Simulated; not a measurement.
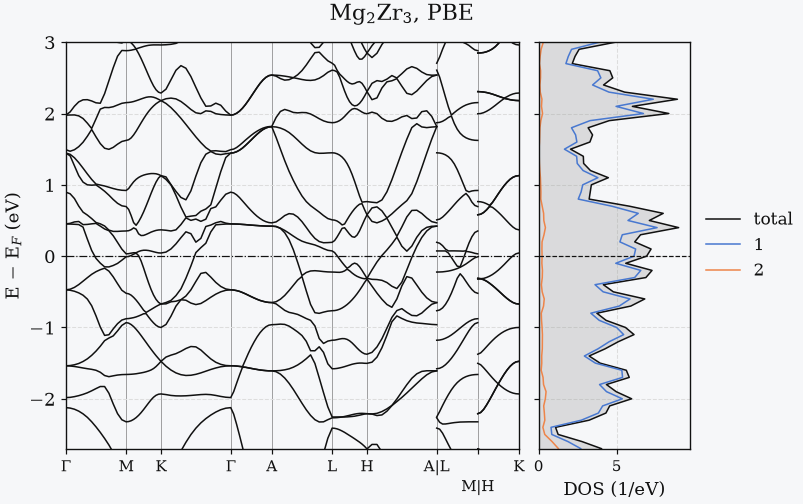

Band structure and density of states. Energies are counted from the Fermi level. The partial curves are projected on Löwdin-orthogonalised atomic shells.

Calculation on Mg₂Zr₃, space group P-3m1 (No. 164), 5 atoms in the cell; a = 4.92 Å, b = 4.92 Å, c = 6.27 Å, α = 90.00°, β = 90.00°, γ = 120.00°.

DFT PBE, scalar-relativistic, plane waves, PAW, no spin polarisation, 12×12×6 k mesh.

### The numbered curves are projections. Which is which? The candidates: Mg, Zr.

1 is Zr; 2 is Mg.

### Metal, semiconductor or insulator?

A metal: 2 bands cross the Fermi level along this path.

The structure is an invented one, so it need not be a known or stable phase. The run has no spin polarisation, and a density of states this high at the Fermi level may favour a magnetic state.

The PBE single point behind this (5 atoms in its input) took 2.2 min on one thread of Arm Neoverse V1, with a peak memory of 0.83 GiB. The host was shared, so the time is rough. The program was a development build.
